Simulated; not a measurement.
# Charge state 0 of Lu_Ga in GaN (P6_3mc), part 2 of 2

Wanted: the geometry of Lu_Ga at charge 0 in GaN (P6_3mc), and the states that it brings. We take a cell of 72 host atoms with 1 Ga taken out and 1 Lu put in.

Plane-wave PAW DFT, r2SCAN; relaxation and single points of a defect supercell.

So far: Set-up; Relaxation, r2SCAN.

### 2. Relaxation, r2SCAN (continued)

Level of this step: plane-wave PAW DFT, r2SCAN; relaxation of all atoms of a defect supercell; PAW set soft_1.

The steps of the relaxation:

```
step  energy less that of the first step (eV)  largest force component (eV/Å)
   1                                   0.0000                          7.0029
   2                                  -3.0019                          1.5556
   3                                  -3.5911                          0.2350
   4                                  -3.6049                          0.0346
   5                                  -3.6055                          0.0067
```

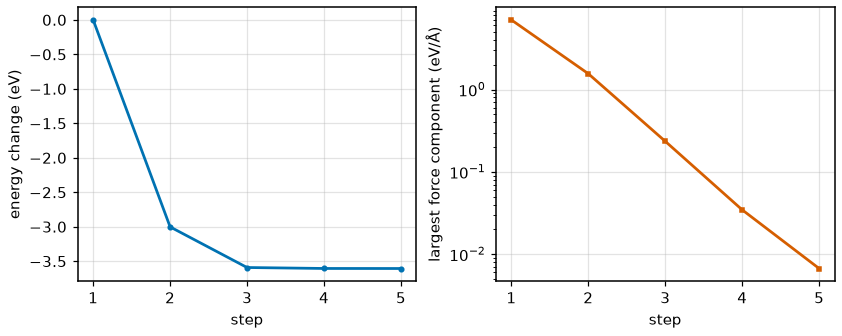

Energy and largest force along the relaxation.

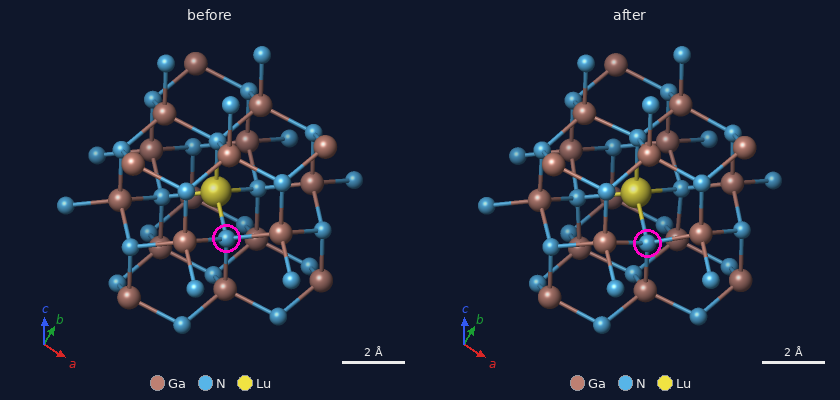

Before and after: the atoms that start within 5 Å of the centre. N35, which moves most, is ringed if it is among them.

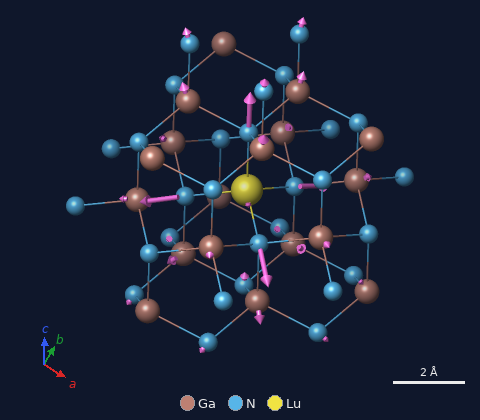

Displacements in the relaxation from the typed sites near the centre, exaggerated, the mean shift taken out; the longest in the cell stands for 0.18 Å.

The atoms that moved most (Å, from the sites as typed, ahead of the random displacement, the mean shift of all atoms taken out):

```
atom      dx      dy      dz  length
 N35   0.148  -0.085  -0.069   0.184
 N43  -0.007   0.168  -0.067   0.181
 N11  -0.147  -0.078  -0.068   0.180
 N40   0.004  -0.002   0.168   0.168
Ga33   0.039  -0.023  -0.038   0.059
Ga37   0.017  -0.010   0.051   0.054
Ga45   0.002   0.015   0.050   0.052
Ga13  -0.011  -0.009   0.050   0.052
```

The largest force component ends at 0.0067 eV/Å, within the tolerance of 0.02 eV/Å. The energy fell by 3.61 eV, counted from the randomly displaced start.

Neighbours of Lu34 at the end:

```
atom  distance (Å)
 N35         2.116
 N11         2.123
 N43         2.123
 N40         2.141
 N36         3.174
Ga58         3.208
Ga26         3.209
Ga41         3.213
 Ga9         3.214
Ga33         3.214
Ga66         3.214
 Ga2         3.216
Ga42         3.222
Ga10         3.222
Ga37         3.242
Ga45         3.244
```

### 3. Single point

The relaxed structure is kept and the sampling changed to a 2×2×2 shifted mesh. This run also reports how far each state near the gap is spread.

The sampling is now a 2×2×2 shifted mesh.

Input file q0.point/input.yaml:

```yaml
crystal:
  checkpoint: "../q0.relax.run"
  host: checkpoint
basis:
  ecutwfc: 500
  xc_grid: 2
hamiltonian:
  xc: r2scan
  pseudopotentials: { kind: paw, paw: { folder: soft_1 } }
kpoints:
  mp_grid: { grid: [2, 2, 2], shift: [0.5, 0.5, 0.5] }
scf:
  occupations: { method: fermi_dirac, width: 0.01 }
  max_iter: 60
output:
  forces: true
  eigenvalues: true
  charged_corrections:
    epsilon: [5.83, 5.83, 6.02]
    static_epsilon: [10.1, 10.1, 11.19]
    defect_position: [0.444444, 0.555556, 0.499553]
  eigenstates: { localisation: true }
  populations: true
  band_densities: [{ bands: [v1, v1] }, { bands: [c1, c1] }]
  write_density: true
  write_potential: true
  volumetric_format: npy
  elf: true
checkpoint:
  read: "../q0.relax.run"
  write: "../q0.point.run"
  compress: false
  write_wavefunctions: false
  write_every: 100000
```

Launch:

```console
$ dft run input.yaml --threads 4 --pin off --max-ram 15073MiB --backend cpu --events-out ev --progress --plain --runs-dir out
```

Numbers of over 12 decimals in the logs are rounded to 6 here.

What it wrote:

```text
[...]
crystal.checkpoint: the structure is that of <dir>, a `relax` run, at its step 5: its result, under r2scan at a charge of 0 e; 72 atoms read, 0 with a starting moment; crystal.structure_sha256 for this input is
Lu: projections on atomic orbitals take those of the free atom [Kr 4d10] 4f14 5s2 5p6 5d1 6s2, of charge +0.00 (hamiltonian.pseudopotentials.projection_atoms); the dataset's partial waves leave at most 4.6e-5 of an orbital's norm unspanned inside its sphere
[...]
Crystal: 72 atoms, lattice volume = 818.845 Å³
Basis set: ecut = 500 eV, 20899 PW (Γ), exchange–correlation on 144×144×160 points (8 copies of the dense FFT grid, shifted against one another)
Bands: 402, of which v1, the nominal top of the filled ones, is band 330 counted from 1 (329 counted from 0)
Symmetry: 1 space group operations
[...]
k-points: 4 of 8 (time reversal used)
[...]
Stability of the state it starts from, as read at its close in the unpolarized treatment: not read negative (Ritz values of 1 − χ₀K, real part plus size of imaginary part, from 1.1 to 1.3, by its mixing steps under no symmetry)
[...]
SCF iter   8: F=-161305.398492 eV  HF=-161305.398492 eV  |F-HF|=4.51e-9  |Δ(HF+E_count)|=   3.35e-8  Δρ=2.31e-6  dr2=2.68e-8  dr2_τ=2.17e-9  ethr=1.52e-11  ⟨swp⟩=11.0  Hψ=15083  notcnv=0
SCF 1 converged in 8 iterations: F = -161305.398492 eV  dr2 = 2.68e-8
[...]
SCF converged after 8 iterations
Free energy (F): -161305.398492 eV
[...]
Internal energy: -161305.398492 eV  (E = F + TS)
E sigma→0 (E₀):  -161305.398492 eV
Fermi energy:    11.307880 eV
[...]
--- Forces (eV/Å), atoms counted from 1 ---
  atom   1  Ga    -0.01281976     0.00602519     0.00698226
  atom   2  Ga     0.02681379     0.03561258     0.00620560
  [... 7 atoms left out ...]
  atom  10  Ga    -0.01326130    -0.00649308     0.01321384
  atom  11  N      0.06170037    -0.05819244     0.04082787
  [... 22 atoms left out ...]
  atom  34  Lu    -0.11363876     0.06609376    -0.08462800
  atom  35  N      0.04526912    -0.02654695    -0.00835032
  atom  36  N     -0.01884327     0.01387411     0.01247013
  [... 3 atoms left out ...]
  atom  40  N     -0.01043837    -0.00032348     0.02657510
  [... 1 atom left out ...]
  atom  42  Ga    -0.00526502     0.01555195     0.01603181
  atom  43  N      0.08685560    -0.03746715     0.04108065
  [... 14 atoms left out ...]
  atom  58  Ga    -0.00043222    -0.01687355     0.00240699
  [... 7 atoms left out ...]
  atom  66  Ga    -0.02236966    -0.03857915     0.00283504
  [... 6 atoms left out ...]
  max |Σ_I F_I| component: 2.02e-3 eV/Å
--- Band table (eV) ---
[...]
[... further k-points left out ...]
--- Löwdin populations: 72 sites ---
  site symbol       q [e]
     0     Ga     12.1483
     1     Ga     12.1576
  [... 7 atoms left out ...]
     9     Ga     12.1569
    10      N      5.8024
  [... 22 atoms left out ...]
    33     Lu     24.1142
    34      N      5.8019
    35      N      5.8183
  [... 3 atoms left out ...]
    39      N      5.8061
  [... 1 atom left out ...]
    41     Ga     12.1569
    42      N      5.8025
  [... 14 atoms left out ...]
    57     Ga     12.1574
  [... 7 atoms left out ...]
    65     Ga     12.1577
  [... 6 atoms left out ...]
  spilling = 0.001727 (of n_electrons = 660.000000)
--- Band densities, each state counted as filled ---
  window                                       electrons  max residual (eV)  cut levels
  bands: [v1, v1]                               2.000000             1.9e-9           0
  bands: [c1, c1]                               2.000000             2.8e-4           0
```

Wall time 4.6 min (4 threads of Arm Neoverse V1, shared host); peak memory 7.3 GiB; 18 min of CPU time.

In the SCF lines HF is the Harris–Foulkes energy and dr2 the Hartree energy of the density residual, in eV; the loop may stop once dr2 is under the threshold and the program's other checks hold. Hψ counts applications of the Hamiltonian.

Under r2SCAN at a 2×2×2 shifted mesh the largest force component on this structure is 0.11 eV/Å, so it isn't at rest in these settings.

States next to the filling edge at the first k-point, on the run's own zero (eigenstates.tsv). The participation number counts the atoms that a state is spread over, of 72; bands count from 0.

```
spin  band  energy (eV)  occupation  participation  largest share on  share
both   324        9.095        2.00           45.2               N39   0.05
both   325        9.171        2.00           41.9               N44   0.04
both   326        9.223        2.00           32.5               N40   0.07
both   327        9.311        2.00           30.0               N35   0.10
both   328        9.408        2.00           46.8               N51   0.04
both   329        9.459        2.00           36.0               N35   0.07
both   330       13.629        0.00           68.8               N19   0.02
both   331       14.351        0.00           59.0              Lu34   0.04
both   332       14.429        0.00           60.0               N36   0.03
both   333       14.569        0.00           60.4              Lu34   0.05
both   334       14.675        0.00           61.7              Lu34   0.04
```

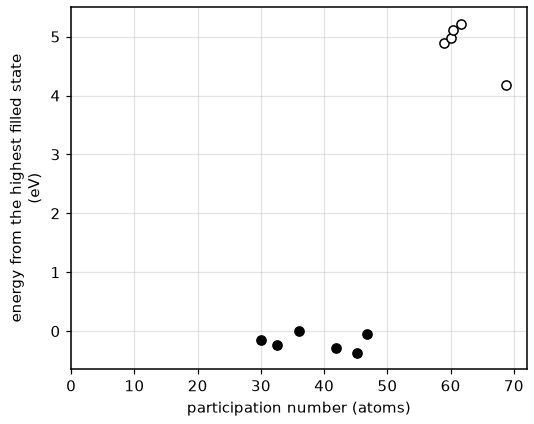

States next to the filling edge at the first k-point: energy against spread. Filled marks are occupied, open marks empty.

Under r2SCAN at the first k-point of a 2×2×2 shifted mesh, the highest filled state is spread over 36 of 72 atoms, and the lowest empty one, 4.17 eV above it, is spread over 69 of 72 atoms.

Löwdin populations of the atoms near the centre, and their excess over far atoms of the same element, which can also hold differences between inequivalent host sites (the log counts sites from 0):

```
atom  distance from the centre (Å)  electrons  excess
Lu34                          0.03     24.114       -
 N40                          2.12      5.806  -0.015
 N43                          2.12      5.803  -0.019
 N11                          2.13      5.802  -0.019
 N35                          2.13      5.802  -0.019
 N36                          3.20      5.818  -0.003
Ga42                          3.21     12.157   0.010
Ga66                          3.21     12.158   0.011
```

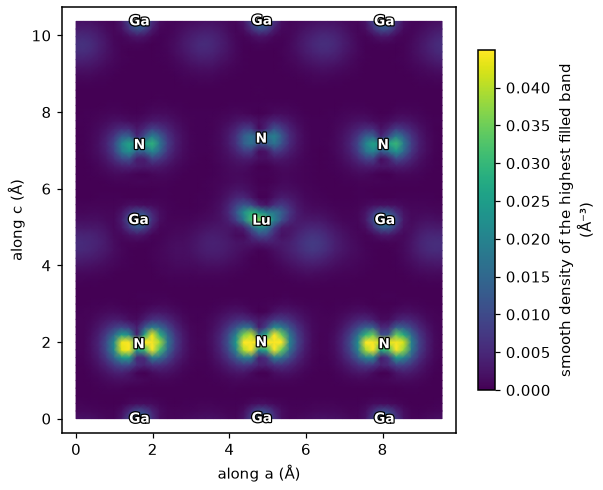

Smooth density of the highest filled band in the ac plane at fractional y = 0.556, through the centre, with atoms of Ga and N and Lu within 0.45 Å of it.

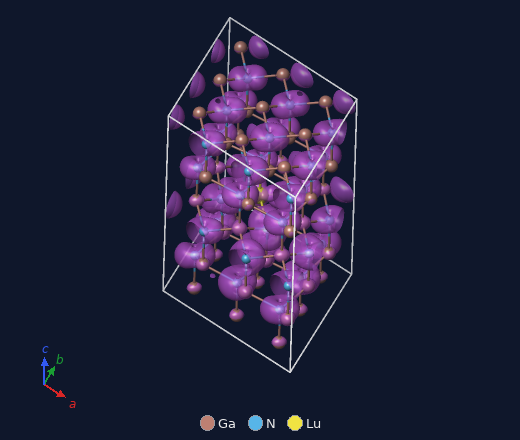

Surface of smooth density of the highest filled band = 0.0051 Å⁻³, which holds about 70 % of the integral of its size.

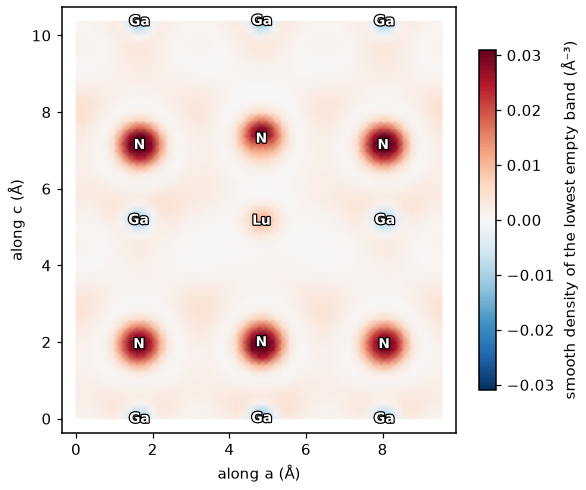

Smooth density of the lowest empty band in the ac plane at fractional y = 0.556, through the centre, with atoms of Ga and N and Lu within 0.45 Å of it.

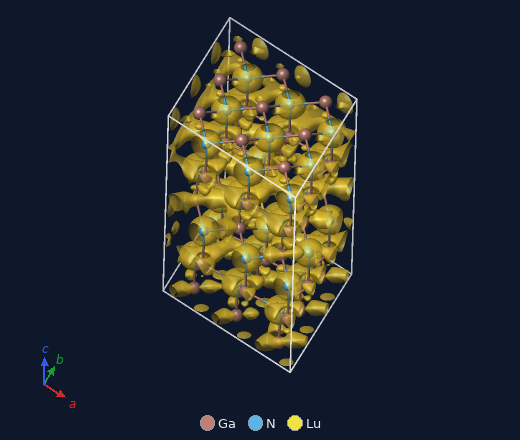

Surfaces of smooth density of the lowest empty band = ±0.0033 Å⁻³, which hold about 50 % of the integral of its size. The two colours are the two signs.

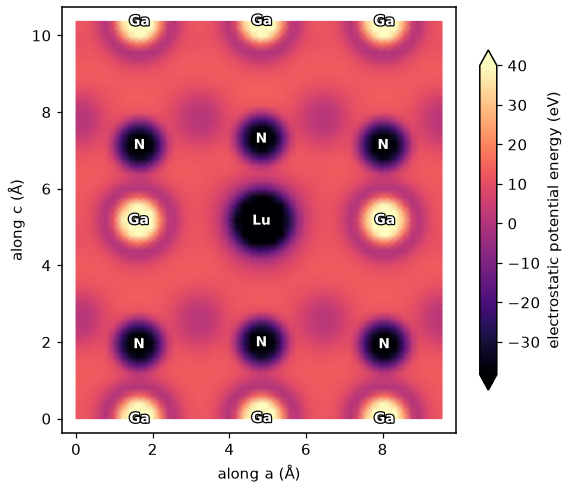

Electrostatic potential energy in the ac plane at fractional y = 0.556, through the centre, with atoms of Ga and N and Lu within 0.45 Å of it. With pseudopotentials it is smooth inside the atoms' cores, unlike the true potential.

From the caveats of place-levels on the r2SCAN run of this state at a 2×2×2 shifted mesh, each cut to its opening words:

- charge 0: its displacements don't fall off away from the defect: farther atoms stand 0.011 Å off the host's places

### 4. What came out

```
charge                                                                 : 0
total moment                                                           : none, the run has no spin polarisation
energy gained in the first finished relaxation of this state as set up : 3.61 eV, from the randomly displaced start
largest displacement from the ideal sites                              : 0.18 Å
neighbours of Lu34                                                     : N 2.12, N 2.12, N 2.12, N 2.14, N 3.17, Ga 3.21, Ga 3.21, Ga 3.21, Ga 3.21, Ga 3.21, Ga 3.21, Ga 3.22, Ga 3.22, Ga 3.22 Å
move of Lu34 off its site                                              : 0.02 Å
highest filled state at the first k-point                              : spread over 36 of 72 atoms
lowest empty state at the first k-point                                : 4.17 eV above it, spread over 69 of 72 atoms
```

What this shows: At charge 0 the cell relaxes by 3.61 eV from its start (a figure that depends in part on that start) in its first finished relaxation; after the last one (r2SCAN) atoms stand up to 0.18 Å from the ideal sites; at the first k-point the highest filled state is spread over 36 of 72 atoms and the lowest empty one lies 4.17 eV above it. place-levels (r2SCAN) holds charge 0 at 0 μB, and puts (+1/0) at 0.00 eV (with band filling) and (0/−1) at 2.37 eV (with band filling) above the valence top, with a gap of 2.35 eV. The energy fell by 3.606 eV from the randomly displaced start; against the sites as typed, N35 ends farthest off, by 0.18 Å, once the mean shift is taken out. Keep in mind: r2SCAN makes the gap too small and tends to spread out bound carriers; spin–orbit coupling, which can matter with heavy atoms, is left out; force components of up to 0.11 eV/Å remain in a run at the final settings.

[Logs are printed without paths, hosts, clocks, repeated set-up lines and the standing remarks that a program may print on its own settings, such as how far it seeks lower states.]

[Hosts, paths, dates, database ids (printed as entryN), source tags and the programs' standing remarks are cut or masked in the printed files.]

[A defect's name tells the site on which it was built; relaxed atoms can leave that site.]

[For some hosts the program warned that the k-mesh of the response run may be too coarse for force constants and the static dielectric constant; such warnings are not shown here.]
